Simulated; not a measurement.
# Band structure of TiAl₃, by element

TiAl₃ (space group I4/mmm, No. 139), with a = 3.822 Å and c = 8.561 Å. An LDA calculation by the program (a plane-wave cutoff of 420 eV and 14 × 14 × 14 k-points). The size of the dots shows how much of each state lies on each element, as shares of the weight projected on atoms.

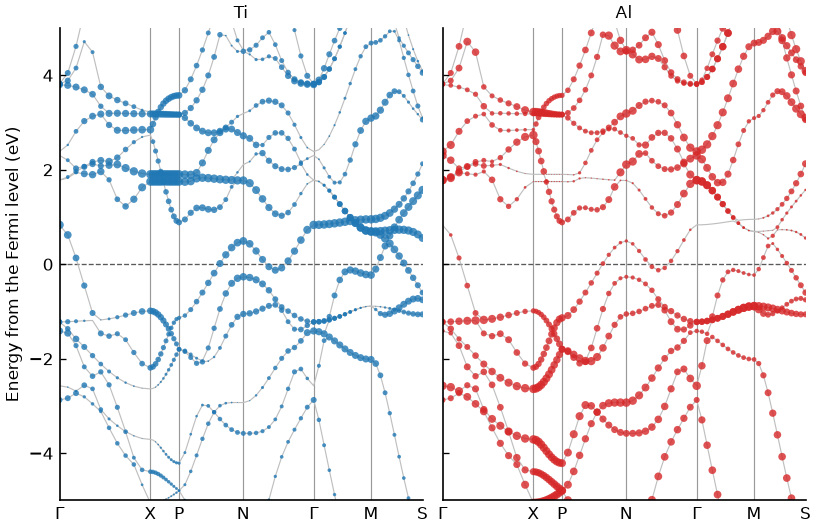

Within 0.3 eV of the Fermi level the states on these lines have 72 % of their weight on Ti and 28 % on Al. Whether TiAl₃ takes this structure at room conditions isn't tested here.

Run time: 7.8 s on 4 threads of Intel Xeon Platinum 8488C (Sapphire Rapids), shared host (SCF, bands and DOS, LDA, TiAl3, 4 atoms, k-mesh 14×14×14, cutoff 420 eV, dense mesh 20×20×20).
